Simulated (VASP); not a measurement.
# Gap, carriers and strain in AgCl, part 3 of 6

Aim: the gap of AgCl, the masses at its band edges and their response to strain. The start is a computed cell from the Materials Project.

VASP 6.6.1, plane waves and PAW; the level of theory is named at each step.

So far, least gap on mesh and path (eV): step 3 (bands on a dense mesh, LDA) 0.304; step 5 (bands with spin-orbit coupling, LDA, spin-orbit coupling) 0.215.

## (7) Dielectric tensor, Born charges and zone-centre modes

This step: LDA; plane waves and PAW (Ag, Cl) (VASP 6.6.1).

Perturbation theory gives the screening, the Born charges and the zone-centre modes; it wants a tight threshold.

Input file INCAR:

```
SYSTEM = AgCl
PREC = Accurate
ENCUT = 400
EDIFF = 1E-08
NELM = 100
ISMEAR = 0
SIGMA = 0.02
LREAL = .FALSE.
ALGO = Normal
GGA = CA
NBANDS = 15
LASPH = .TRUE.
LORBIT = 11
LWAVE = .FALSE.
LCHARG = .FALSE.
KPAR = 4
IBRION = 8
LEPSILON = .TRUE.
```

Input file POSCAR:

```
AgCl
1.0
    3.4339730000      0.0000000000      0.0000000000
    0.0000000000      3.4339730000      0.0000000000
    0.0000000000      0.0000000000      3.4339730000
Ag Cl
1 1
Direct
    0.0000000000      0.0000000000      0.0000000000
    0.5000000000      0.5000000000      0.5000000000
```

Input file KPOINTS:

```
Automatic mesh
0
Gamma
12 12 12
0 0 0
```

Potentials, in the order of the species: Ag and Cl (LDA family, release 64).

Run with:

```bash
$ mpirun -np 4 vasp_std
```

The log of the run:

```text
[... set-up lines as in an earlier step ...]
 entering main loop
       N       E                     dE             d eps       ncg     rms          rms(c)
DAV:   1     0.785691410372E+02    0.78569E+02   -0.75399E+03  2688   0.875E+02
DAV:   2    -0.398394828933E+01   -0.82553E+02   -0.76341E+02  3129   0.202E+02
DAV:   3    -0.665674308935E+01   -0.26728E+01   -0.26671E+01  2982   0.387E+01
DAV:   4    -0.667387813822E+01   -0.17135E-01   -0.17134E-01  3220   0.340E+00
DAV:   5    -0.667408677269E+01   -0.20863E-03   -0.20863E-03  3052   0.361E-01    0.559E+00
DAV:   6    -0.641364695419E+01    0.26044E+00   -0.43957E-01  3079   0.951E+00    0.388E+00
DAV:   7    -0.640401447458E+01    0.96325E-02   -0.10076E-01  2695   0.223E+00    0.202E+00
DAV:   8    -0.639841720504E+01    0.55973E-02   -0.79490E-03  2877   0.818E-01    0.332E-01
DAV:   9    -0.639804493923E+01    0.37227E-03   -0.50012E-04  3150   0.385E-01    0.680E-02
DAV:  10    -0.639805693830E+01   -0.11999E-04   -0.80997E-05  2856   0.812E-02    0.290E-02
DAV:  11    -0.639805664238E+01    0.29591E-06   -0.10216E-06  3143   0.982E-03    0.298E-03
DAV:  12    -0.639805663961E+01    0.27721E-08   -0.52216E-08  3152   0.344E-03
   1 F= -.63980566E+01 E0= -.63980566E+01  d E =-.190039E-12
 Linear response reoptimize wavefunctions to high precision
DAV:   1    -0.639805664028E+01   -0.66802E-09   -0.17946E-08  2926   0.147E-03
DAV:   2    -0.639805664033E+01   -0.51386E-10   -0.76565E-10  1729   0.234E-04
 Linear response G [H, r] |phi>, progress :
  Direction:   1
       N       E                     dE             d eps       ncg     rms
RMM:   1    -0.765505683030E+02   -0.76551E+02   -0.10503E+01  5254   0.686E+01
RMM:   2    -0.702113627845E+02    0.63392E+01   -0.29694E+00  4209   0.127E+01
RMM:   3    -0.702343983757E+02   -0.23036E-01   -0.34208E-02  4097   0.138E+00
RMM:   4    -0.702348704173E+02   -0.47204E-03   -0.61831E-04  4324   0.166E-01
RMM:   5    -0.702348827000E+02   -0.12283E-04   -0.10500E-04  4370   0.231E-02
RMM:   6    -0.702348837300E+02   -0.10299E-05   -0.10350E-04  4512   0.356E-03
RMM:   7    -0.702348835706E+02    0.15937E-06   -0.10208E-04  4386   0.919E-04
RMM:   8    -0.702348832878E+02    0.28280E-06   -0.10167E-04  3363   0.531E-04
RMM:   9    -0.702348833019E+02   -0.14042E-07   -0.10071E-04  2716   0.492E-04
RMM:  10    -0.702348832948E+02    0.71067E-08   -0.10236E-04  2627   0.491E-04
RMM:  11    -0.702348832421E+02    0.52674E-07   -0.93281E-05  2490   0.491E-04
 Linear response G [H, r] |phi>, progress :
  Direction:   2
       N       E                     dE             d eps       ncg     rms
RMM:   1    -0.777294143540E+02   -0.77729E+02   -0.53369E+01  5465   0.679E+01
RMM:   2    -0.700850218762E+02    0.76444E+01   -0.31104E+00  4159   0.130E+01
RMM:   3    -0.701116207154E+02   -0.26599E-01   -0.30947E-02  4113   0.134E+00
RMM:   4    -0.701122028600E+02   -0.58214E-03   -0.53060E-04  4393   0.167E-01
RMM:   5    -0.701122223854E+02   -0.19525E-04    0.85252E-05  4448   0.235E-02
RMM:   6    -0.701122223508E+02    0.34647E-07    0.98678E-05  4560   0.362E-03
RMM:   7    -0.701122226429E+02   -0.29210E-06    0.95895E-05  4422   0.940E-04
RMM:   8    -0.701122226899E+02   -0.47045E-07    0.94517E-05  3414   0.535E-04
RMM:   9    -0.701122229975E+02   -0.30752E-06    0.94875E-05  2790   0.494E-04
RMM:  10    -0.701122229860E+02    0.11492E-07    0.96261E-05  2655   0.493E-04
RMM:  11    -0.701122229189E+02    0.67090E-07    0.94743E-05  2534   0.494E-04
 Linear response G [H, r] |phi>, progress :
  Direction:   3
       N       E                     dE             d eps       ncg     rms
RMM:   1    -0.829399383611E+02   -0.82940E+02   -0.11177E+02  5466   0.682E+01
RMM:   2    -0.732217745997E+02    0.97182E+01   -0.33000E+00  4153   0.138E+01
RMM:   3    -0.732559643013E+02   -0.34190E-01   -0.33022E-02  4080   0.138E+00
RMM:   4    -0.732566147666E+02   -0.65047E-03   -0.80682E-04  4301   0.180E-01
RMM:   5    -0.732566355420E+02   -0.20775E-04   -0.11899E-05  4305   0.252E-02
RMM:   6    -0.732566359034E+02   -0.36140E-06   -0.62842E-08  4409   0.383E-03
RMM:   7    -0.732566359247E+02   -0.21357E-07    0.16833E-06  4215   0.948E-04
RMM:   8    -0.732566359004E+02    0.24340E-07    0.51619E-06  3182   0.511E-04
RMM:   9    -0.732566358608E+02    0.39596E-07   -0.39866E-06  2517   0.464E-04
RMM:  10    -0.732566358625E+02   -0.16705E-08   -0.18500E-06  2350   0.462E-04
RMM:  11    -0.732566358665E+02   -0.40659E-08   -0.12860E-05  2184   0.462E-04
RMM:  12    -0.732566358721E+02   -0.55639E-08    0.30144E-06  2053   0.461E-04
 Linear response to external field (no local field effect), progress :
  Direction:   1
       N       E                     dE             d eps       ncg     rms          rms(c)
RMM:   1    -0.505768993238E+00   -0.50577E+00   -0.19495E+00  5117   0.347E+00
RMM:   2    -0.535219025161E+00   -0.29450E-01   -0.82322E-03  4108   0.603E-01
RMM:   3    -0.535341377838E+00   -0.12235E-03   -0.13636E-04  4024   0.738E-02
RMM:   4    -0.535343014126E+00   -0.16363E-05   -0.24709E-06  4169   0.101E-02
RMM:   5    -0.535343041436E+00   -0.27310E-07   -0.62119E-08  4066   0.149E-03
RMM:   6    -0.535343041952E+00   -0.51552E-09   -0.22590E-09  3525   0.238E-04
 change of polarisation eV/A/(eV/A) component  1 :     1.071    -0.066    -0.078
 dielectric tensor                  component  1 :     5.785    -0.294    -0.351
 Linear response to external field (no local field effect), progress :
  Direction:   2
       N       E                     dE             d eps       ncg     rms          rms(c)
RMM:   1    -0.558463735079E+00   -0.55846E+00   -0.25130E+00  5142   0.340E+00
RMM:   2    -0.595129577124E+00   -0.36666E-01   -0.85856E-03  4118   0.589E-01
RMM:   3    -0.595277390476E+00   -0.14781E-03   -0.13005E-04  4007   0.679E-02
RMM:   4    -0.595279293073E+00   -0.19026E-05   -0.22730E-06  4178   0.932E-03
RMM:   5    -0.595279320855E+00   -0.27782E-07   -0.62146E-08  4020   0.139E-03
RMM:   6    -0.595279321477E+00   -0.62246E-09   -0.77757E-09  3550   0.226E-04
 change of polarisation eV/A/(eV/A) component  2 :    -0.066     1.191    -0.248
 dielectric tensor                  component  2 :    -0.294     6.320    -1.107
 Linear response to external field (no local field effect), progress :
  Direction:   3
       N       E                     dE             d eps       ncg     rms          rms(c)
RMM:   1    -0.679305750290E+00   -0.67931E+00   -0.34845E+00  5020   0.331E+00
RMM:   2    -0.724341194632E+00   -0.45035E-01   -0.10774E-02  4098   0.558E-01
RMM:   3    -0.724513919844E+00   -0.17273E-03   -0.15340E-04  4033   0.620E-02
RMM:   4    -0.724516335700E+00   -0.24159E-05   -0.24039E-06  4109   0.810E-03
RMM:   5    -0.724516365052E+00   -0.29352E-07   -0.62127E-08  3816   0.118E-03
RMM:   6    -0.724516366015E+00   -0.96317E-09    0.22886E-09  3158   0.189E-04
 change of polarisation eV/A/(eV/A) component  3 :    -0.078    -0.248     1.449
 dielectric tensor                  component  3 :    -0.351    -1.107     7.475
 Linear response to external field, progress :
  Direction:   1
       N       E                     dE             d eps       ncg     rms          rms(c)
RMM:   1    -0.581127493232E+00   -0.58113E+00   -0.26485E+00 11836   0.339E+00
RMM:   2    -0.618230049926E+00   -0.37103E-01   -0.91976E-03  9568   0.581E-01    0.111E+00
RMM:   3    -0.594231851125E+00    0.23998E-01   -0.23256E-02  9145   0.737E-01    0.572E-01
RMM:   4    -0.597838951758E+00   -0.36071E-02   -0.12194E-02  9506   0.565E-01    0.166E-01
RMM:   5    -0.602993456205E+00   -0.51545E-02   -0.47858E-04  9417   0.146E-01    0.149E-02
RMM:   6    -0.603266615675E+00   -0.27316E-03   -0.25416E-05  9531   0.305E-02    0.680E-03
RMM:   7    -0.603353271327E+00   -0.86656E-04   -0.15035E-06  9600   0.732E-03    0.212E-03
RMM:   8    -0.603369030696E+00   -0.15759E-04   -0.21621E-07  9985   0.238E-03    0.877E-04
RMM:   9    -0.603381745169E+00   -0.12714E-04   -0.25871E-07  9744   0.113E-03    0.852E-05
RMM:  10    -0.603381924397E+00   -0.17923E-06   -0.30807E-07  8275   0.209E-04    0.329E-05
RMM:  11    -0.603381944065E+00   -0.19668E-07    0.13346E-07  6406   0.682E-05    0.433E-06
 change of polarisation eV/A/(eV/A) component  1 :     1.168    -0.105    -0.156
 dielectric tensor                  component  1 :     6.217    -0.468    -0.698
 Linear response to external field, progress :
  Direction:   2
       N       E                     dE             d eps       ncg     rms          rms(c)
RMM:   1    -0.581144103752E+00   -0.58114E+00   -0.26486E+00 11833   0.339E+00
RMM:   2    -0.618229828414E+00   -0.37086E-01   -0.92018E-03  9568   0.581E-01    0.111E+00
RMM:   3    -0.594231150027E+00    0.23999E-01   -0.23284E-02  9143   0.737E-01    0.572E-01
RMM:   4    -0.597836348396E+00   -0.36052E-02   -0.12209E-02  9497   0.565E-01    0.166E-01
RMM:   5    -0.602989737482E+00   -0.51534E-02   -0.47895E-04  9406   0.146E-01    0.149E-02
RMM:   6    -0.603262861661E+00   -0.27312E-03   -0.25497E-05  9524   0.306E-02    0.681E-03
RMM:   7    -0.603349839731E+00   -0.86978E-04   -0.15083E-06  9583   0.733E-03    0.212E-03
RMM:   8    -0.603365629449E+00   -0.15790E-04   -0.21538E-07 10018   0.238E-03    0.880E-04
RMM:   9    -0.603378342489E+00   -0.12713E-04   -0.25896E-07  9744   0.114E-03    0.853E-05
RMM:  10    -0.603378514540E+00   -0.17205E-06   -0.63147E-07  8303   0.210E-04    0.330E-05
RMM:  11    -0.603378534286E+00   -0.19746E-07   -0.65264E-08  6421   0.683E-05    0.435E-06
 change of polarisation eV/A/(eV/A) component  2 :    -0.105     1.168    -0.156
 dielectric tensor                  component  2 :    -0.470     6.217    -0.696
 Linear response to external field, progress :
  Direction:   3
       N       E                     dE             d eps       ncg     rms          rms(c)
RMM:   1    -0.581266861243E+00   -0.58127E+00   -0.26499E+00 11820   0.339E+00
RMM:   2    -0.618230042735E+00   -0.36963E-01   -0.91955E-03  9563   0.579E-01    0.111E+00
RMM:   3    -0.594232482863E+00    0.23998E-01   -0.23285E-02  9141   0.737E-01    0.572E-01
RMM:   4    -0.597837204224E+00   -0.36047E-02   -0.12209E-02  9492   0.565E-01    0.166E-01
RMM:   5    -0.602990676267E+00   -0.51535E-02   -0.47889E-04  9405   0.146E-01    0.149E-02
RMM:   6    -0.603263781351E+00   -0.27311E-03   -0.25510E-05  9523   0.306E-02    0.682E-03
RMM:   7    -0.603350574083E+00   -0.86793E-04   -0.15239E-06  9583   0.733E-03    0.212E-03
RMM:   8    -0.603366407764E+00   -0.15834E-04   -0.29801E-07  9971   0.238E-03    0.879E-04
RMM:   9    -0.603379097943E+00   -0.12690E-04   -0.69322E-07  9739   0.114E-03    0.854E-05
RMM:  10    -0.603379270872E+00   -0.17293E-06   -0.10505E-06  8311   0.210E-04    0.331E-05
RMM:  11    -0.603379289657E+00   -0.18785E-07   -0.49888E-08  6418   0.683E-05    0.430E-06
 change of polarisation eV/A/(eV/A) component  3 :    -0.114    -0.147     1.168
 dielectric tensor                  component  3 :    -0.508    -0.658     6.217
 Linear response DOF=           2
 Linear response progress:
  Degree of freedom:   1/  2
       N       E                     dE             d eps       ncg     rms          rms(c)
RMM:   1    -0.304767756228E+00   -0.30477E+00   -0.20704E-01  9116   0.361E+00
RMM:   2    -0.303034417719E+00    0.17333E-02   -0.16867E-03  9057   0.318E-01    0.501E-02
RMM:   3    -0.302828631158E+00    0.20579E-03   -0.23917E-05  9782   0.377E-02    0.316E-02
RMM:   4    -0.302574108455E+00    0.25452E-03   -0.56084E-06  9907   0.177E-02    0.196E-03
RMM:   5    -0.302579438908E+00   -0.53305E-05   -0.44448E-08 10109   0.160E-03    0.106E-03
RMM:   6    -0.302584855790E+00   -0.54169E-05   -0.20128E-08  9819   0.991E-04    0.112E-04
RMM:   7    -0.302585307430E+00   -0.45164E-06   -0.24154E-09 10292   0.151E-04    0.453E-05
RMM:   8    -0.302585047158E+00    0.26027E-06   -0.21464E-09 10059   0.695E-05    0.143E-05
RMM:   9    -0.302584965035E+00    0.82123E-07   -0.23581E-09 10498   0.343E-05    0.271E-06
RMM:  10    -0.302584936238E+00    0.28797E-07   -0.29162E-09  9381   0.301E-05    0.560E-07
RMM:  11    -0.302584938567E+00   -0.23284E-08   -0.25006E-09  7443   0.284E-05    0.815E-08
 first order change of Fermi-energy   0.10250E-03
 force on displaced ion       1 direction 1 :   0.409   0.000  -0.000
 Born effective charge ion    1 direction 1 :   1.597   0.000   0.000
 Linear response progress:
  Degree of freedom:   2/  2
       N       E                     dE             d eps       ncg     rms          rms(c)
RMM:   1    -0.184902169284E+00   -0.18490E+00    0.25803E-02 12828   0.260E+00
RMM:   2    -0.184105812561E+00    0.79636E-03   -0.16780E-03  9133   0.271E-01    0.622E-02
RMM:   3    -0.184324150062E+00   -0.21834E-03   -0.46234E-05  9195   0.422E-02    0.316E-02
RMM:   4    -0.184527884471E+00   -0.20373E-03   -0.21469E-05  9260   0.259E-02    0.552E-03
RMM:   5    -0.184509009938E+00    0.18875E-04   -0.12991E-06  9530   0.728E-03    0.276E-03
RMM:   6    -0.184511753404E+00   -0.27435E-05   -0.13447E-08  9430   0.820E-04    0.194E-03
RMM:   7    -0.184519950256E+00   -0.81969E-05   -0.47586E-08  8892   0.104E-03    0.410E-04
RMM:   8    -0.184519708400E+00    0.24186E-06   -0.21477E-09  9745   0.188E-04    0.310E-04
RMM:   9    -0.184517990764E+00    0.17176E-05   -0.17502E-09  9051   0.110E-04    0.774E-05
RMM:  10    -0.184517837560E+00    0.15320E-06   -0.22677E-08 10022   0.535E-05    0.312E-05
RMM:  11    -0.184517990357E+00   -0.15280E-06   -0.17281E-07  9408   0.292E-05    0.238E-06
RMM:  12    -0.184517987335E+00    0.30225E-08    0.74873E-08  9385   0.200E-05    0.245E-06
 first order change of Fermi-energy  -0.98756E-04
 force on displaced ion       2 direction 1 :   0.433  -0.000  -0.000
 Born effective charge ion    2 direction 1 :  -1.599   0.000   0.000
 Born effective charges drift removed
 Linear response finished
```

Run time: 2 min. Hardware: 4 MPI ranks of Intel Xeon Platinum 8488C (Sapphire Rapids), shared host; peak memory 1.3 GiB; 8 min of CPU time.

Parts of OUTCAR (step 7):

```text
   k-points           NKPTS =     84   k-points in BZ     NKDIM =     84   number of bands    NBANDS=     15

   NELECT =      18.0000    total number of electrons

  Total       -1.9718134     -1.9718134     -1.9718134     -0.0000000     -0.0000000      0.0000000
  in kB      -78.0163743    -78.0163743    -78.0163743     -0.0000000     -0.0000000      0.0000000
  external PRESSURE =     -78.0163743 kB  Pullay stress =       0.0000000 kB

 MACROSCOPIC STATIC DIELECTRIC TENSOR (including local field effects in DFT)
 ------------------------------------------------------
           6.217473     0.000000    -0.000000
          -0.000000     6.217473     0.000000
           0.000000     0.000000     6.217473
 ------------------------------------------------------

 PIEZOELECTRIC TENSOR (including local field effects)  for field in x, y, z        (C/m^2)
          XX          YY          ZZ          XY          YZ          ZX
  --------------------------------------------------------------------------------
  x     0.00000     0.00000     0.00000     0.00000     0.00000     0.00000
  y     0.00000     0.00000     0.00000     0.00000     0.00000     0.00000
  z     0.00000     0.00000     0.00000     0.00000     0.00000     0.00000

 BORN EFFECTIVE CHARGES (including local field effects) (in |e|, cummulative output)
 ---------------------------------------------------------------------------------
 ion    1
    1     1.59789    -0.00000    -0.00000
    2    -0.00000     1.59789     0.00000
    3     0.00000    -0.00000     1.59789
 ion    2
    1    -1.59789     0.00000     0.00000
    2     0.00000    -1.59789    -0.00000
    3    -0.00000     0.00000    -1.59789

 Eigenvectors and eigenvalues of the dynamical matrix
 ----------------------------------------------------

   1 f  =    0.024451 THz     0.153627 2PiTHz    0.815582 cm-1     0.101119 meV
             X         Y         Z           dx          dy          dz
      0.000000  0.000000  0.000000    -0.026336   -0.188504    0.852639
      1.716986  1.716986  1.716986    -0.014669   -0.104995    0.474911

   2 f  =    0.024451 THz     0.153627 2PiTHz    0.815582 cm-1     0.101119 meV
             X         Y         Z           dx          dy          dz
      0.000000  0.000000  0.000000     0.589997    0.625029    0.156407
      1.716986  1.716986  1.716986     0.328622    0.348134    0.087117

   3 f  =    0.024451 THz     0.153627 2PiTHz    0.815582 cm-1     0.101119 meV
             X         Y         Z           dx          dy          dz
      0.000000  0.000000  0.000000     0.643763   -0.580539   -0.108463
      1.716986  1.716986  1.716986     0.358569   -0.323354   -0.060413

   4 f/i=    1.977997 THz    12.428120 2PiTHz   65.978868 cm-1     8.180333 meV
             X         Y         Z           dx          dy          dz
      0.000000  0.000000  0.000000    -0.000000    0.486600   -0.000000
      1.716986  1.716986  1.716986    -0.000000   -0.873625   -0.000000

   5 f/i=    1.977997 THz    12.428120 2PiTHz   65.978868 cm-1     8.180333 meV
             X         Y         Z           dx          dy          dz
      0.000000  0.000000  0.000000    -0.000000   -0.000000   -0.486600
      1.716986  1.716986  1.716986     0.000000   -0.000000    0.873625

   6 f/i=    1.977997 THz    12.428120 2PiTHz   65.978868 cm-1     8.180333 meV
             X         Y         Z           dx          dy          dz
      0.000000  0.000000  0.000000     0.486600    0.000000    0.000000
      1.716986  1.716986  1.716986    -0.873625    0.000000    0.000000

 MACROSCOPIC STATIC DIELECTRIC TENSOR IONIC CONTRIBUTION
 ------------------------------------------------------
           0.000000     0.000000     0.000000
           0.000000     0.000000     0.000000
           0.000000     0.000000     0.000000
 ------------------------------------------------------

 ELASTIC MODULI CONTR FROM IONIC RELAXATION (kBar)
 Direction    XX          YY          ZZ          XY          YZ          ZX
 --------------------------------------------------------------------------------
 XX           0.0000      0.0000      0.0000      0.0000      0.0000      0.0000
 YY           0.0000      0.0000      0.0000      0.0000      0.0000      0.0000
 ZZ           0.0000      0.0000      0.0000      0.0000      0.0000      0.0000
 XY           0.0000      0.0000      0.0000      0.0000      0.0000      0.0000
 YZ           0.0000      0.0000      0.0000      0.0000      0.0000      0.0000
 ZX           0.0000      0.0000      0.0000      0.0000      0.0000      0.0000
 --------------------------------------------------------------------------------

 PIEZOELECTRIC TENSOR IONIC CONTR  for field in x, y, z        (C/m^2)
          XX          YY          ZZ          XY          YZ          ZX
  --------------------------------------------------------------------------------
  x     0.00000     0.00000     0.00000     0.00000     0.00000     0.00000
  y     0.00000     0.00000     0.00000     0.00000     0.00000     0.00000
  z     0.00000     0.00000     0.00000     0.00000     0.00000     0.00000

[... 8 parts as in an earlier step ...]

[... 3 further parts left out ...]
```

Energies printed during the response cycles are not total energies of the cell. The dielectric response converges more slowly with the mesh than energies do, so tensor and charges may still move on a finer one. With imaginary modes the cell is no minimum, so the ionic parts of its dielectric, piezoelectric and elastic tensors have no meaning.

This step gave:

| Quantity | Value |
| --- | --- |
| bands | 15 |
| irreducible k-points | 84 |
| pressure of the cell | -7.802 GPa |
| largest force of the cell | 0 eV/Å |
| Fermi energy | 3.765 eV |
| least direct gap at k | 0, 0, 0 |
| gap on the k-mesh | 0.3047 eV |

Electronic dielectric tensor with local fields:

```
6.22 0.00 0.00
0.00 6.22 0.00
0.00 0.00 6.22
```

The ionic part of the static dielectric tensor vanishes.

Born effective charge (e), principal values of the symmetric part by kind of site:

```tsv
atom	atoms with these values	low	middle	high	mean
Ag1	1	1.60	1.60	1.60	1.60
Cl2	1	-1.60	-1.60	-1.60	-1.60
```

In full for Ag1:

```
1.60 0.00 0.00
0.00 1.60 0.00
0.00 0.00 1.60
```

Transverse limit, no LO-TO splitting. The modes at Γ (shares of kinetic energy by element, %) (negative means imaginary):

```tsv
mode	frequency (cm⁻¹)	symmetry	IR	Ag %	Cl %
1	-66.0	T1u	0.096	24	76
2	-66.0	T1u	0.096	24	76
3	-66.0	T1u	0.096	24	76
4	0.8	acoustic	1.5e-5	76	24
5	0.8	acoustic	1.5e-5	76	24
6	0.8	acoustic	1.5e-5	76	24
```

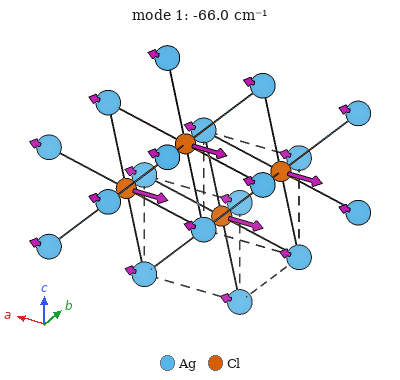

Displacement patterns of mode 1 at Γ; arrows are exaggerated. 2×2×1 cells are drawn. Some periodic images of atoms are drawn too.

(Part 3 of 6 ends here.)

[Lines on the potential files, build, host, timing and source positions are cut from VASP's logs without a mark.]

[Logs are printed without paths, hosts, clocks, repeated set-up lines and the standing remarks that a program may print on its own settings, such as how far it seeks lower states.]

[Hosts, paths, dates, database ids (printed as entryN), source tags and the programs' standing remarks are cut or masked in the printed files.]

[In band tables of VASP the shares of atoms and orbitals are scaled to a sum of 1 inside the atoms' spheres.]
